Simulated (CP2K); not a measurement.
**C5H6 (SMILES C1=CCC=C1): PBE0/6-31G(d) (spherical functions)**

Aim: the energy change on altering one bond length of C5H6 at PBE0/6-31G* (spherical functions), from 2 runs. 

The results are computed with CP2K 2026.2.

**Experimental background.**

NIST CCCBDB quotes, for the gas: dipole moment 0.42 D.

How close the calculation comes is told below.

### 1 The structure to begin with

C5H6: 11 atoms, total charge 0, spin state singlet. As SMILES, `C1=CCC=C1`. The shape is that of a PBE0-D4/def2-TZVP optimisation.

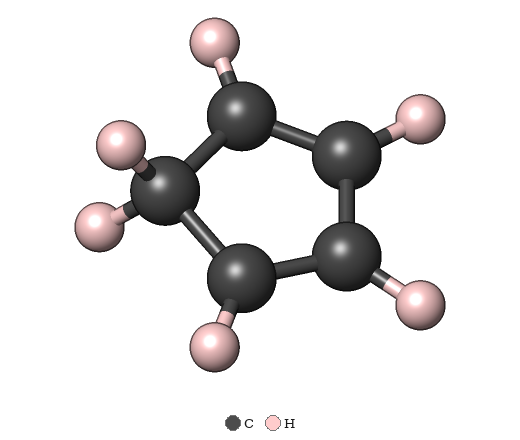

The structure, seen from a chosen angle (carbon dark grey, hydrogen pink).

### 2 A single-point energy at PBE0/6-31G(d) (spherical functions)

Contents of molecule.xyz:

```xyz
11

C     -1.190900     0.435600    -0.253200
C     -0.728000     0.015400     0.934400
C      0.696000    -0.404800     0.781800
C      0.975900    -0.162000    -0.664000
C     -0.129400     0.325400    -1.248800
H     -2.189500     0.800700    -0.455900
H     -1.275300    -0.023600     1.866100
H      0.845500    -1.456900     1.058000
H      1.366100     0.173100     1.432000
H      1.927600    -0.357200    -1.138600
H     -0.232600     0.597500    -2.291400
```

Contents of calc.inp:

```
&GLOBAL
  PROJECT calc
  RUN_TYPE ENERGY
  PRINT_LEVEL MEDIUM
&END GLOBAL
&FORCE_EVAL
  METHOD QS
  &DFT
    BASIS_SET_FILE_NAME ./6_31gs.basis
    POTENTIAL_FILE_NAME POTENTIAL
    CHARGE 0
    MULTIPLICITY 1
    &QS
      METHOD GAPW
      EPS_DEFAULT 1.0E-10
    &END QS
    &MGRID
      CUTOFF 280
      REL_CUTOFF 50
      NGRIDS 4
    &END MGRID
    &POISSON
      PERIODIC NONE
      POISSON_SOLVER MULTIPOLE
    &END POISSON
    &SCF
      SCF_GUESS ATOMIC
      EPS_SCF 1.0E-07
      MAX_SCF 80
      ADDED_MOS 3
      &DIAGONALIZATION
        ALGORITHM STANDARD
      &END DIAGONALIZATION
      &MIXING
        METHOD DIRECT_P_MIXING
        ALPHA 0.4
      &END MIXING
    &END SCF
    &XC
      &XC_FUNCTIONAL
        &HYB_GGA_XC_PBEH
        &END HYB_GGA_XC_PBEH
      &END XC_FUNCTIONAL
      &HF
        FRACTION 0.25
        &SCREENING
          EPS_SCHWARZ 1.0E-10
          SCREEN_ON_INITIAL_P F
        &END SCREENING
        &INTERACTION_POTENTIAL
          POTENTIAL_TYPE COULOMB
        &END INTERACTION_POTENTIAL
        &MEMORY
          MAX_MEMORY 1050
        &END MEMORY
      &END HF
    &END XC
    &PRINT
      &MOMENTS
        PERIODIC F
        REFERENCE COM
        MAX_MOMENT 1
      &END MOMENTS
      &MO ON
        ENERGIES T
        OCCUPATION_NUMBERS T
        NDIGITS 6
        &EACH
          QS_SCF 0
        &END EACH
        ADD_LAST NUMERIC
      &END MO
      &LOWDIN ON
      &END LOWDIN
      &HIRSHFELD OFF
      &END HIRSHFELD
    &END PRINT
  &END DFT
  &SUBSYS
    &CELL
      ABC [angstrom] 11.1 9.3 11.2
      PERIODIC NONE
    &END CELL
    &TOPOLOGY
      COORD_FILE_NAME molecule.xyz
      COORD_FILE_FORMAT XYZ
      &CENTER_COORDINATES
      &END CENTER_COORDINATES
    &END TOPOLOGY
    &KIND C
      BASIS_SET 6-31Gs
      POTENTIAL ALL
      LEBEDEV_GRID 194
      RADIAL_GRID 100
    &END KIND
    &KIND H
      BASIS_SET 6-31Gs
      POTENTIAL ALL
      LEBEDEV_GRID 194
      RADIAL_GRID 100
    &END KIND
  &END SUBSYS
&END FORCE_EVAL
```

Launch:

```console
$ OMP_NUM_THREADS=1 cp2k.psmp calc.inp > calc.out
```

The program printed:

```text
CP2K| version string:                                       CP2K version 2026.2
[...]
 GLOBAL| Method name                                                        CP2K
[...]
 GLOBAL| Run type                                                         ENERGY
[...]
 DFT| Spin restricted Kohn-Sham (RKS) calculation                            RKS
 DFT| Multiplicity                                                             1
[...]
 DFT| Charge                                                                   0
[...]
 FUNCTIONAL| HYB_GGA_XC_PBEH:
[...]
 QS| Method:                                                                GAPW
[...]
 QS| Density cutoff [a.u.]:                                                140.0
[...]
 QS| Relative density cutoff [a.u.]:                                        25.0
[...]
                             - Atoms:                                         11
[...]
                             - Spherical basis functions:                     82
[...]
 Number of electrons:                                                         36
[...]
     1 P_Mix/Diag. 0.40E+00    3.6     0.49547628      -195.1409375997 -1.95E+02
[...]
    16 DIIS/Diag.  0.32E-07    1.4     9.9263E-09      -193.8581179587 -5.12E-13
  *** SCF run converged in    16 steps ***
[...]
  Overlap energy of the core charge distribution:               0.00001408396343
  Self energy of the core charge distribution:               -154.02657684847242
  Core Hamiltonian energy:                                    -33.54804441255030
  Hartree energy:                                              62.72001292283247
  Exchange-correlation energy:                                 -8.99015962553289
  Hartree-Fock Exchange energy:                                -7.01634326472147
[...]
                     Mulliken Population Analysis
 #  Atom  Element  Kind  Atomic population                           Net charge
       1     C        1          6.152745                             -0.152745
       2     C        1          6.169359                             -0.169359
       3     C        1          6.418735                             -0.418735
       4     C        1          6.169281                             -0.169281
       5     C        1          6.152730                             -0.152730
       6     H        2          0.837034                              0.162966
       7     H        2          0.834480                              0.165520
       8     H        2          0.796427                              0.203573
       9     H        2          0.797734                              0.202266
      10     H        2          0.834344                              0.165656
      11     H        2          0.837132                              0.162868
 # Total charge                             36.000000                 -0.000000
[...]
  Dipole moment [Debye]
    X=  0.3003855E+00 Y= -0.1786085E+00 Z=  0.3384492E+00  Total=      0.4864980
 ENERGY| Total FORCE_EVAL ( QS ) energy [hartree]           -193.858117958708050
[...]
```

It took 26 s on 1 thread of Arm Neoverse V1, shared host; peak memory 0.69 GiB.

### 3 The distorted shape, same level

Contents of calc.inp:

```
&GLOBAL
 PROJECT_NAME calc
 RUN_TYPE ENERGY
 PRINT_LEVEL MEDIUM
&END GLOBAL

&FORCE_EVAL
 METHOD Quickstep
 &DFT
  BASIS_SET_FILE_NAME ./6_31gs.basis
  POTENTIAL_FILE_NAME POTENTIAL
  &QS
   METHOD GAPW
   EPS_DEFAULT 1.0E-10
  &END QS
  &MGRID
   CUTOFF 280
   REL_CUTOFF 50
   NGRIDS 4
  &END MGRID
  &POISSON
   PERIODIC NONE
   POISSON_SOLVER MULTIPOLE
  &END POISSON
  &SCF
   SCF_GUESS ATOMIC
   EPS_SCF 1.0E-07
   MAX_SCF 150
   ADDED_MOS 3
   &DIAGONALIZATION
    ALGORITHM STANDARD
   &END DIAGONALIZATION
   &MIXING
    METHOD DIRECT_P_MIXING
    ALPHA 0.4
   &END MIXING
  &END SCF
  &XC
   &XC_FUNCTIONAL
    &HYB_GGA_XC_PBEH
    &END HYB_GGA_XC_PBEH
   &END XC_FUNCTIONAL
   &HF
    FRACTION 0.25
    &SCREENING
     EPS_SCHWARZ 1.0E-10
    &END SCREENING
    &MEMORY
     MAX_MEMORY 1050
    &END MEMORY
   &END HF
  &END XC
  &PRINT
   &MOMENTS
    PERIODIC F
    REFERENCE COM
    MAX_MOMENT 1
   &END MOMENTS
   &MO ON
    ENERGIES T
    OCCUPATION_NUMBERS T
    NDIGITS 6
    &EACH
     QS_SCF 0
    &END EACH
    ADD_LAST NUMERIC
   &END MO
   &LOWDIN ON
   &END LOWDIN
   &HIRSHFELD OFF
   &END HIRSHFELD
   &MO_MOLDEN ON
    NDIGITS 8
   &END MO_MOLDEN
  &END PRINT
 &END DFT
 &SUBSYS
  &CELL
   ABC 11.1 9.3 11.3
   PERIODIC NONE
  &END CELL
  &COORD
   C     -1.175422     0.394790    -0.096830
   C     -0.712522    -0.025410     1.090770
   C      0.711478    -0.445610     0.938170
   C      0.991378    -0.202810    -0.507630
   C     -0.113922     0.284590    -1.092430
   H     -2.174022     0.759890    -0.299530
   H     -1.259822    -0.064410     2.022470
   H      0.860978    -1.497710     1.214370
   H      1.381578     0.132290     1.588370
   H      1.943078    -0.398010    -0.982230
   H     -0.232600     0.597500    -2.291400
  &END COORD
  &TOPOLOGY
   &CENTER_COORDINATES
   &END CENTER_COORDINATES
  &END TOPOLOGY
  &KIND C
   BASIS_SET 6-31Gs
   POTENTIAL ALL
   LEBEDEV_GRID 194
   RADIAL_GRID 100
  &END KIND
  &KIND H
   BASIS_SET 6-31Gs
   POTENTIAL ALL
   LEBEDEV_GRID 194
   RADIAL_GRID 100
  &END KIND
 &END SUBSYS
&END FORCE_EVAL
```

Launch:

```console
$ OMP_NUM_THREADS=1 cp2k.psmp -i calc.inp -o calc.out
```

The program printed:

```text
CP2K| version string:                                       CP2K version 2026.2
[...]
 GLOBAL| Method name                                                        CP2K
[...]
 GLOBAL| Run type                                                         ENERGY
[...]
 DFT| Spin restricted Kohn-Sham (RKS) calculation                            RKS
 DFT| Multiplicity                                                             1
[...]
 DFT| Charge                                                                   0
[...]
 FUNCTIONAL| HYB_GGA_XC_PBEH:
[...]
 QS| Method:                                                                GAPW
[...]
 QS| Density cutoff [a.u.]:                                                140.0
[...]
 QS| Relative density cutoff [a.u.]:                                        25.0
[...]
                             - Atoms:                                         11
[...]
                             - Spherical basis functions:                     82
[...]
 Number of electrons:                                                         36
[...]
     1 P_Mix/Diag. 0.40E+00    3.6     0.49852537      -195.0758138214 -1.95E+02
[...]
    15 DIIS/Diag.  0.84E-07    1.4     0.00000004      -193.8456269653 -1.71E-13
  *** SCF run converged in    15 steps ***
[...]
  Overlap energy of the core charge distribution:               0.00001303040749
  Self energy of the core charge distribution:               -154.02657684847242
  Core Hamiltonian energy:                                    -33.69082379172717
  Hartree energy:                                              62.83871590862707
  Exchange-correlation energy:                                 -8.95229282671558
  Hartree-Fock Exchange energy:                                -7.00166956664151
[...]
                     Mulliken Population Analysis
 #  Atom  Element  Kind  Atomic population                           Net charge
       1     C        1          6.153885                             -0.153885
       2     C        1          6.168821                             -0.168821
       3     C        1          6.418148                             -0.418148
       4     C        1          6.172001                             -0.172001
       5     C        1          6.140404                             -0.140404
       6     H        2          0.835609                              0.164391
       7     H        2          0.833001                              0.166999
       8     H        2          0.795247                              0.204753
       9     H        2          0.796562                              0.203438
      10     H        2          0.832818                              0.167182
      11     H        2          0.853505                              0.146495
 # Total charge                             36.000000                  0.000000
[...]
  Dipole moment [Debye]
    X=  0.3054609E+00 Y= -0.2061859E+00 Z=  0.4504134E+00  Total=      0.5819718
 ENERGY| Total FORCE_EVAL ( QS ) energy [hartree]           -193.845626965296219
[...]
```

Wall time 25 s (1 thread of Arm Neoverse V1, shared host); peak memory 0.69 GiB.

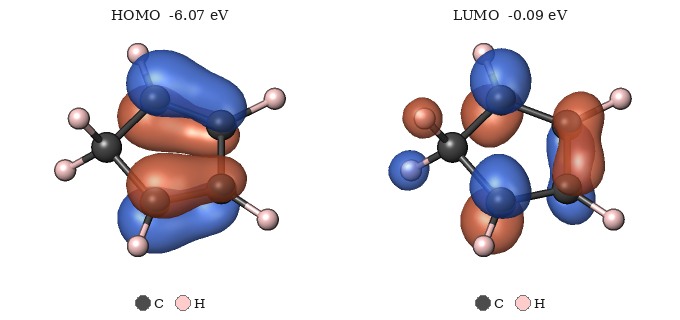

Frontier orbitals of this run, surfaces at ±0.2 Å^-3/2.

### 4 Results

Level: PBE0/6-31G* (spherical functions).

| quantity | value |
| --- | --- |
| first shape: total energy | -193.85812 Eh |
| first shape: dipole moment | 0.49 D |
| first shape: HOMO energy | -6.04 eV |
| first shape: LUMO energy | -0.07 eV |
| first shape: HOMO–LUMO gap | 5.97 eV |
| distorted shape: total energy | -193.84563 Eh |
| distorted shape: dipole moment | 0.58 D |
| distorted shape: HOMO energy | -6.07 eV |
| distorted shape: LUMO energy | -0.09 eV |
| distorted shape: HOMO–LUMO gap | 5.98 eV |
| energy change with the C5–H11 bond stretched from 1.082 to 1.245 Å | 0.340 eV |

With the C5–H11 bond stretched from 1.082 to 1.245 Å the energy rises by 0.34 eV (32.8 kJ/mol). The first shape isn't relaxed at this level, so the change isn't measured from a minimum. The measured dipole moment is 0.42 D (NIST CCCBDB); the computed value is 0.07 D (16 %) too high.
